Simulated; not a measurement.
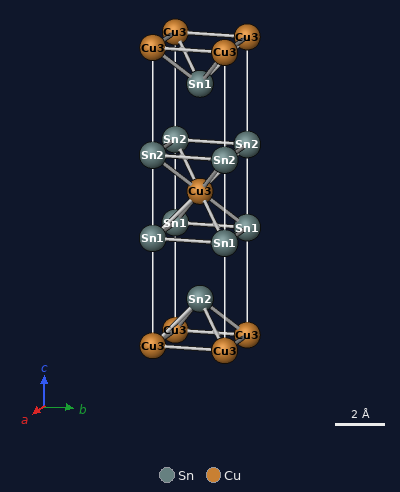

The starting structure (ball-and-stick view of the cell 2 times as large as that of the calculation, set on its symmetry axes, seen slightly off an axis; atoms are numbered from 1 in the order of the input). An atom can appear more than once, as a periodic image.

## Run report: CuSn₂, geometry relaxation (part 1 of 2)

CuSn₂ (I4/mmm, 3 atoms in the cell), computed with DFT PBEsol, scalar-relativistic, plane waves, PAW, no spin polarisation.

The structure was made by swapping elements on the sites of another compound; it need not be a known phase. It belongs to a series of runs on one base structure; here: Hf -> Sn on all its sites, cell and atoms relaxed. Figures and captions count atoms from 1; the log counts them from 0 in places.

Input
```yaml
crystal:
  lattice:
    - [-1.5696507439, 1.5696507439, 6.3612581993]
    - [1.5696507439, -1.5696507439, 6.3612581993]
    - [1.5696507439, 1.5696507439, -6.3612581993]
  atoms:
    - { symbol: Sn, position: [0.3605520573, 0.3605520573, 0.0] }
    - { symbol: Sn, position: [0.6394479427, 0.6394479427, 0.0] }
    - { symbol: Cu, position: [0.0, 0.0, 0.0] }
basis:
  ecutwfc: 420
kpoints:
  mp_grid: { grid: [18, 18, 18] }
hamiltonian:
  xc: pbesol
scf:
  occupations: { method: gaussian, width: 0.1 }
output:
  forces: true
  stress: true
  eigenvalues: true
  write_density: true
  write_potential: true
  elf: true
  volumetric_format: npy
relax:
  adjacent_minimum: "off"
  f_tol: 0.01
  max_steps: 60
  cell: { stress_tol: 0.1 }
```

Run as:
```bash
dft run input.yaml --threads 1 --pin off --max-ram 2560MiB --backend cpu --events-out ev --progress --plain --runs-dir out
```

Output
```
basis.fft_grid_basis auto: the FFT boxes are laid along the combinations [[1, -1, 0], [0, 1, 0], [1, 0, 1]] of the cell's own vectors, 4.440, 6.737 and 3.139 Å long. The dense box has 30×48×24 points. Along the cell's own vectors, as sized, it would have 48×48×48, 3.20 times as many. Of the 16 symmetry operations that the crystal satisfies within crystal.symmetry.tolerance (time reversal apart; of a slab, those that keep its plane) the dense box along the cell's own vectors carries 16, and the one as laid loses 14 of those. basis.fft_grid_basis: typed keeps the cell's own vectors: state it where this run's energies or levels are differenced outside the engine with another run's, or held beside a run that keeps those vectors. Those combinations have planes normal to reciprocal vector 3, as the cell's own vectors have. Each planar average written beside output.write_density, output.write_potential has a row for each plane of the box: 24. The volumetric files lie along those combinations, not along the cell's own vectors: a cube or XSF file states them, and fields.json those of NumPy files.
Engine: dft, x86_64-unknown-linux-gnu
Pseudopotentials: kind: paw
Pseudopotential: Sn, paw, valence charge 14, recommended cutoff 420 eV (normal), Sn.paw
Pseudopotential: Cu, paw, valence charge 19, recommended cutoff 420 eV (normal), Cu.paw
Functional definition: PBEsol
  exchange = pbesol_x
  correlation = pbesol_c
Crystal: 3 atoms, lattice volume = 62.692 Å³
Basis set: ecut = 420 eV, 1241 PW (Γ), FFT grids on a1−a2, a2, a1+a3, exchange–correlation on 60×96×48 points (8 copies of the dense FFT grid, shifted against one another)
Bands: 29, of which v1, the nominal top of the filled ones, is band 24 counted from 1 (23 counted from 0)
Symmetry: 16 space group operations
Space group: I4/mmm (ITA 139), of the structure as read, at distance tolerance 4.0e-5 Å
k-points: 480 of 5832
Non-local potential: Sn, projectors of the file, l = 0: 2, l = 1: 2, l = 2: 2, l = 3: 2
Non-local potential: Cu, projectors of the file, l = 0: 3, l = 1: 2, l = 2: 3, l = 3: 1
PAW form: soft (Blöchl's): semilocal exchange-correlation on the pseudo side does not see the compensation charge
PAW frozen core: Sn, regenerated for the run's functional, and the local potential with it (the file was generated under x = pbe(κ = 0.804, μ = 0.2195149727645171), c = pbe(β = 0.06672455060314922))
PAW frozen core: Cu, regenerated for the run's functional, and the local potential with it (the file was generated under x = pbe(κ = 0.804, μ = 0.2195149727645171), c = pbe(β = 0.06672455060314922))
PAW one-centre angular grid: Sn, 590 points (default); XC on 64 Gauss nodes
PAW one-centre angular grid: Cu, 590 points (default); XC on 64 Gauss nodes
Initial density: superposition of atomic densities (neutral atoms: chi_scale 0, normalization atom), corrected by the library's trained network
Initial wavefunctions: pseudopotential atomic-orbital guess
Functional: x = pbesol(κ = 0.804, μ = 0.12345679012345678), c = pbesol(β = 0.046)
SCF iter   1: F=—  HF=-18488.100524 eV  |F-HF|=—  |Δ(HF+E_count)|=         —  Δρ=1.12e-2  dr2=5.50e-2  ethr=1.77e-3  ⟨swp⟩=6.3  Hψ=59098  notcnv=0
preconditioner: auto → Kerker (q_TF=auto, 2.600 Å⁻¹)  [metal: Δε(μ)=0.005 eV  Ē_g=16.954 eV  σ=0.100 eV  W_gap=0.03  n_scr=20 (ndim 8)  ℏωp=29.3 eV  f_vac=0.000  D(μ)=1.29/eV (n_scr^D=2)]
SCF iter   2: F=—  HF=-18488.091582 eV  |F-HF|=—  |Δ(HF+E_count)|=   8.94e-3  Δρ=1.52e-3  dr2=2.20e-3  ethr=1.17e-4  ⟨swp⟩=2.0  Hψ=22812  notcnv=0  defer=143
SCF iter   3: F=—  HF=-18488.090934 eV  |F-HF|=—  |Δ(HF+E_count)|=   6.48e-4  Δρ=1.36e-3  dr2=1.78e-3  ethr=4.68e-6  ⟨swp⟩=2.6  Hψ=22514  notcnv=0  defer=143
SCF iter   4: F=—  HF=-18488.090610 eV  |F-HF|=—  |Δ(HF+E_count)|=   3.24e-4  Δρ=2.19e-4  dr2=1.55e-4  ethr=3.79e-6  ⟨swp⟩=1.3  Hψ=13684  notcnv=0  defer=143
SCF iter   5: F=—  HF=-18488.090612 eV  |F-HF|=—  |Δ(HF+E_count)|=   1.34e-6  Δρ=8.33e-5  dr2=2.47e-5  ethr=3.29e-7  ⟨swp⟩=2.0  Hψ=16136  notcnv=0  defer=143
SCF iter   6: F=—  HF=-18488.090600 eV  |F-HF|=—  |Δ(HF+E_count)|=   1.20e-5  Δρ=2.97e-5  dr2=1.98e-6  ethr=5.26e-8  ⟨swp⟩=2.0  Hψ=15287  notcnv=0  defer=143
SCF iter   7: F=-18488.090600 eV  HF=-18488.090600 eV  |F-HF|=9.77e-9  |Δ(HF+E_count)|=   3.39e-8  Δρ=9.86e-6  dr2=4.88e-8  ethr=2.13e-10  ⟨swp⟩=11.1  Hψ=107999  notcnv=0
SCF 1 converged in 7 iterations: F = -18488.090600 eV  dr2 = 4.88e-8
  greatest PAW one-centre occupation: 1.000 electrons in one spin orbital (limit 2), on the Cu atom at site 2 (counted from 0), in its partial waves of l = 0
relax step   1: F+E_penalty+E_count = -18488.09059981 eV  Δ(F+E_penalty+E_count) = +0.000e0 eV  max|allowed force component| = 4.761e-2 eV/Å  Δτ_max = 0.0000 Å  P = -0.137 GPa  Ω = 62.692 Å³  (7 SCF iters, dr2 threshold 1.00e-7 eV, accepted)
Crystal: 3 atoms, lattice volume = 62.814 Å³
Initial density: handed on by an earlier stage of this run
Initial wavefunctions: those handed on with the density
iter 1 solved again at ethr=2.22e-7 eV; its pass at ethr=3.10e-3 eV (dr2=1.04e-4 eV) is discarded
SCF iter   1: F=—  HF=-18488.092017 eV  |F-HF|=—  |Δ(HF+E_count)|=         —  Δρ=5.98e-4  dr2=1.10e-4  ethr=2.22e-7  ⟨swp⟩=2.3  Hψ=79756  notcnv=0
preconditioner: auto → Kerker (q_TF=auto, 2.600 Å⁻¹)  [metal: Δε(μ)=0.025 eV  Ē_g=17.021 eV  σ=0.100 eV  W_gap=0.14  n_scr=20 (ndim 8)  ℏωp=29.3 eV  f_vac=0.000  D(μ)=1.25/eV (n_scr^D=2)]
SCF iter   2: F=—  HF=-18488.092002 eV  |F-HF|=—  |Δ(HF+E_count)|=   1.48e-5  Δρ=3.26e-4  dr2=4.30e-5  ethr=2.22e-7  ⟨swp⟩=1.0  Hψ=13935  notcnv=0
SCF iter   3: F=—  HF=-18488.091998 eV  |F-HF|=—  |Δ(HF+E_count)|=   4.74e-6  Δρ=1.30e-4  dr2=6.58e-6  ethr=9.15e-8  ⟨swp⟩=2.1  Hψ=16725  notcnv=0
SCF iter   4: F=—  HF=-18488.091996 eV  |F-HF|=—  |Δ(HF+E_count)|=   1.55e-6  Δρ=4.91e-5  dr2=2.06e-6  ethr=1.40e-8  ⟨swp⟩=2.1  Hψ=24597  notcnv=0
iter 5 did not close the SCF: its close was put off for the readings that it lacked (scf_convergence_deferred on its scf_iter line)
SCF iter   5: F=-18488.091996 eV  HF=-18488.091996 eV  |F-HF|=2.38e-7  |Δ(HF+E_count)|=   2.43e-7  Δρ=1.29e-5  dr2=2.32e-7  ethr=4.37e-9  ⟨swp⟩=1.1  Hψ=14002  notcnv=0
SCF iter   6: F=-18488.091996 eV  HF=-18488.091996 eV  |F-HF|=1.85e-8  |Δ(HF+E_count)|=   3.01e-8  Δρ=2.68e-6  dr2=1.95e-8  ethr=4.93e-10  ⟨swp⟩=6.8  Hψ=81838  notcnv=0
SCF 2 converged in 6 iterations: F = -18488.091996 eV  dr2 = 1.95e-8
relax step   2: F+E_penalty+E_count = -18488.09199590 eV  Δ(F+E_penalty+E_count) = -1.396e-3 eV  max|allowed force component| = 3.766e-2 eV/Å  Δτ_max = 0.0140 Å  P = -0.063 GPa  Ω = 62.814 Å³  energy of the carried Pulay correction = -4.092e-5 eV  (6 SCF iters, dr2 threshold 3.00e-7 eV, accepted)
Crystal: 3 atoms, lattice volume = 62.437 Å³
Basis set: ecut = 420 eV, 1225 PW (Γ), FFT grids on a1−a2, a2, a1+a3, exchange–correlation on 60×96×48 points (8 copies of the dense FFT grid, shifted against one another)
iter 1 solved again at ethr=1.39e-6 eV; its pass at ethr=3.10e-3 eV (dr2=6.52e-4 eV) is discarded
SCF iter   1: F=—  HF=-18488.092842 eV  |F-HF|=—  |Δ(HF+E_count)|=         —  Δρ=9.34e-4  dr2=5.74e-4  ethr=1.39e-6  ⟨swp⟩=2.0  Hψ=72386  notcnv=0
preconditioner: auto → Kerker (q_TF=auto, 2.602 Å⁻¹)  [metal: Δε(μ)=0.008 eV  Ē_g=17.026 eV  σ=0.100 eV  W_gap=0.05  n_scr=20 (ndim 8)  ℏωp=29.3 eV  f_vac=0.000  D(μ)=1.22/eV (n_scr^D=2)]
SCF iter   2: F=—  HF=-18488.092778 eV  |F-HF|=—  |Δ(HF+E_count)|=   6.44e-5  Δρ=3.43e-4  dr2=1.23e-4  ethr=1.22e-6  ⟨swp⟩=2.0  Hψ=15527  notcnv=0
SCF iter   3: F=—  HF=-18488.092756 eV  |F-HF|=—  |Δ(HF+E_count)|=   2.14e-5  Δρ=2.40e-4  dr2=7.03e-5  ethr=2.61e-7  ⟨swp⟩=2.0  Hψ=16494  notcnv=0
SCF iter   4: F=—  HF=-18488.092748 eV  |F-HF|=—  |Δ(HF+E_count)|=   7.87e-6  Δρ=7.32e-5  dr2=6.96e-6  ethr=1.49e-7  ⟨swp⟩=1.9  Hψ=15258  notcnv=0
SCF iter   5: F=—  HF=-18488.092747 eV  |F-HF|=—  |Δ(HF+E_count)|=   1.41e-6  Δρ=2.36e-5  dr2=2.98e-7  ethr=1.48e-8  ⟨swp⟩=2.0  Hψ=16589  notcnv=0
SCF iter   6: F=-18488.092747 eV  HF=-18488.092747 eV  |F-HF|=4.98e-8  |Δ(HF+E_count)|=   1.00e-7  Δρ=6.10e-6  dr2=5.37e-8  ethr=1.89e-10  ⟨swp⟩=9.6  Hψ=94114  notcnv=0
SCF 3 converged in 6 iterations: F = -18488.092747 eV  dr2 = 5.37e-8
relax step   3: F+E_penalty+E_count = -18488.09274684 eV  Δ(F+E_penalty+E_count) = -7.509e-4 eV  max|allowed force component| = 1.169e-2 eV/Å  Δτ_max = 0.0109 Å  P = +0.145 GPa  Ω = 62.437 Å³  energy of the carried Pulay correction = +8.545e-5 eV  (6 SCF iters, dr2 threshold 8.87e-8 eV, accepted)
Crystal: 3 atoms, lattice volume = 62.536 Å³
iter 1 solved again at ethr=1.73e-7 eV; its pass at ethr=3.10e-3 eV (dr2=8.12e-5 eV) is discarded
SCF iter   1: F=—  HF=-18488.092784 eV  |F-HF|=—  |Δ(HF+E_count)|=         —  Δρ=3.82e-4  dr2=7.09e-5  ethr=1.73e-7  ⟨swp⟩=2.0  Hψ=66260  notcnv=0
preconditioner: auto → Kerker (q_TF=auto, 2.601 Å⁻¹)  [metal: Δε(μ)=0.009 eV  Ē_g=17.025 eV  σ=0.100 eV  W_gap=0.05  n_scr=20 (ndim 8)  ℏωp=29.3 eV  f_vac=0.000  D(μ)=1.22/eV (n_scr^D=2)]
SCF iter   2: F=—  HF=-18488.092783 eV  |F-HF|=—  |Δ(HF+E_count)|=   7.95e-7  Δρ=5.81e-5  dr2=3.08e-6  ethr=1.51e-7  ⟨swp⟩=2.0  Hψ=16528  notcnv=0
SCF iter   3: F=—  HF=-18488.092774 eV  |F-HF|=—  |Δ(HF+E_count)|=   9.03e-6  Δρ=5.37e-5  dr2=2.39e-6  ethr=6.55e-9  ⟨swp⟩=2.0  Hψ=23297  notcnv=0
SCF iter   4: F=—  HF=-18488.092774 eV  |F-HF|=—  |Δ(HF+E_count)|=   3.34e-7  Δρ=1.10e-5  dr2=7.60e-8  ethr=5.09e-9  ⟨swp⟩=2.0  Hψ=16353  notcnv=0
iter 5 did not close the SCF: its close was put off for the readings that it lacked (scf_convergence_deferred on its scf_iter line)
SCF iter   5: F=-18488.092774 eV  HF=-18488.092774 eV  |F-HF|=3.33e-9  |Δ(HF+E_count)|=   5.81e-8  Δρ=2.27e-6  dr2=5.51e-9  ethr=1.62e-10  ⟨swp⟩=2.0  Hψ=25176  notcnv=0
SCF iter   6: F=-18488.092774 eV  HF=-18488.092774 eV  |F-HF|=4.37e-10  |Δ(HF+E_count)|=  4.22e-10  Δρ=5.44e-7  dr2=5.73e-10  ethr=1.17e-11  ⟨swp⟩=5.8  Hψ=72042  notcnv=0
SCF 4 converged in 6 iterations: F = -18488.092774 eV  dr2 = 5.73e-10
relax step   4: F+E_penalty+E_count = -18488.09277364 eV  Δ(F+E_penalty+E_count) = -2.680e-5 eV  max|allowed force component| = 7.844e-4 eV/Å  Δτ_max = 0.0008 Å  P = +0.018 GPa  Ω = 62.536 Å³  energy of the carried Pulay correction = +5.222e-5 eV  (6 SCF iters, dr2 threshold 6.32e-8 eV, accepted)
Basis set: ecut = 420 eV, 1241 PW (Γ), FFT grids on a1−a2, a2, a1+a3, exchange–correlation on 60×90×48 points (8 copies of the dense FFT grid, shifted against one another)
Initial wavefunctions: pseudopotential atomic-orbital guess (no wavefunctions were taken with the density)
iter 1 solved again at ethr=3.94e-8 eV; its pass at ethr=3.10e-3 eV (dr2=1.85e-5 eV) is discarded
SCF iter   1: F=—  HF=-18488.092722 eV  |F-HF|=—  |Δ(HF+E_count)|=         —  Δρ=1.30e-4  dr2=2.38e-7  ethr=3.94e-8  ⟨swp⟩=3.9  Hψ=98862  notcnv=0
preconditioner: auto → Kerker (q_TF=auto, 2.601 Å⁻¹)  [metal: Δε(μ)=0.010 eV  Ē_g=17.023 eV  σ=0.100 eV  W_gap=0.06  n_scr=20 (ndim 8)  ℏωp=29.3 eV  f_vac=0.000  D(μ)=1.22/eV (n_scr^D=2)]
SCF iter   2: F=—  HF=-18488.092725 eV  |F-HF|=—  |Δ(HF+E_count)|=   3.34e-6  Δρ=6.63e-5  dr2=6.38e-8  ethr=5.07e-10  ⟨swp⟩=1.7  Hψ=16386  notcnv=0
SCF iter   3: F=—  HF=-18488.092725 eV  |F-HF|=—  |Δ(HF+E_count)|=   4.02e-7  Δρ=3.60e-6  dr2=4.31e-9  ethr=1.36e-10  ⟨swp⟩=1.0  Hψ=13941  notcnv=0
iter 4 did not close the SCF: its close was put off for the readings that it lacked (scf_convergence_deferred on its scf_iter line)
SCF iter   4: F=-18488.092725 eV  HF=-18488.092725 eV  |F-HF|=7.28e-12  |Δ(HF+E_count)|=  9.93e-10  Δρ=4.23e-7  dr2=5.85e-11  ethr=9.17e-12  ⟨swp⟩=2.0  Hψ=18171  notcnv=0
iter 5 did not close the SCF: its close was put off for the readings that it lacked (scf_convergence_deferred on its scf_iter line)
SCF iter   5: F=-18488.092725 eV  HF=-18488.092725 eV  |F-HF|=1.46e-11  |Δ(HF+E_count)|=  3.64e-11  Δρ=9.10e-8  dr2=1.43e-11  ethr=1.00e-12  ⟨swp⟩=1.0  Hψ=13921  notcnv=0
iter 6 did not close the SCF: its close was put off for the readings that it lacked (scf_convergence_deferred on its scf_iter line)
SCF iter   6: F=-18488.092725 eV  HF=-18488.092725 eV  |F-HF|=1.46e-11  |Δ(HF+E_count)|=  7.28e-12  Δρ=5.70e-8  dr2=4.54e-12  ethr=1.00e-12  ⟨swp⟩=1.0  Hψ=13920  notcnv=0
iter 7 did not close the SCF: its close was put off for the readings that it lacked (scf_convergence_deferred on its scf_iter line)
SCF iter   7: F=-18488.092725 eV  HF=-18488.092725 eV  |F-HF|=1.09e-11  |Δ(HF+E_count)|=  3.64e-12  Δρ=1.49e-8  dr2=5.44e-13  ethr=1.00e-12  ⟨swp⟩=1.0  Hψ=13920  notcnv=0
SCF iter   8: F=-18488.092725 eV  HF=-18488.092725 eV  |F-HF|=0.00e0  |Δ(HF+E_count)|=  3.64e-12  Δρ=3.11e-9  dr2=1.64e-14  ethr=1.00e-12  ⟨swp⟩=3.8  Hψ=47891  notcnv=0
SCF 5 converged in 8 iterations: F = -18488.092725 eV  dr2 = 1.64e-14
relax step   5: F+E_penalty+E_count = -18488.09272526 eV  Δ(F+E_penalty+E_count) = +4.838e-5 eV  max|allowed force component| = 7.832e-4 eV/Å  Δτ_max = 0.0000 Å  P = +0.019 GPa  Ω = 62.536 Å³  stress off target by 2.57e-2 GPa  SCF on the basis re-selected at this cell (its energy is not comparable with the rows above)  (8 SCF iters)
```

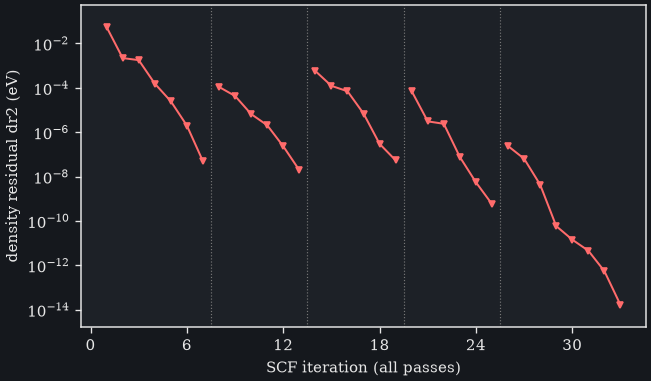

Convergence of the self-consistent field: density residual dr2 against the SCF iteration. The dotted lines part the SCF passes of the relaxation: geometry steps, rejected trials and re-solves on a re-selected basis. The 5 passes take 6 to 8 iterations each, 33 in all.

The PBEsol cell relaxation behind this (3 atoms in its input) needed 2.3 min of wall time on one thread of Intel Xeon 6975P-C (Granite Rapids), with a peak memory of 0.96 GiB. The host was shared, so the time is rough. The program was a development build.
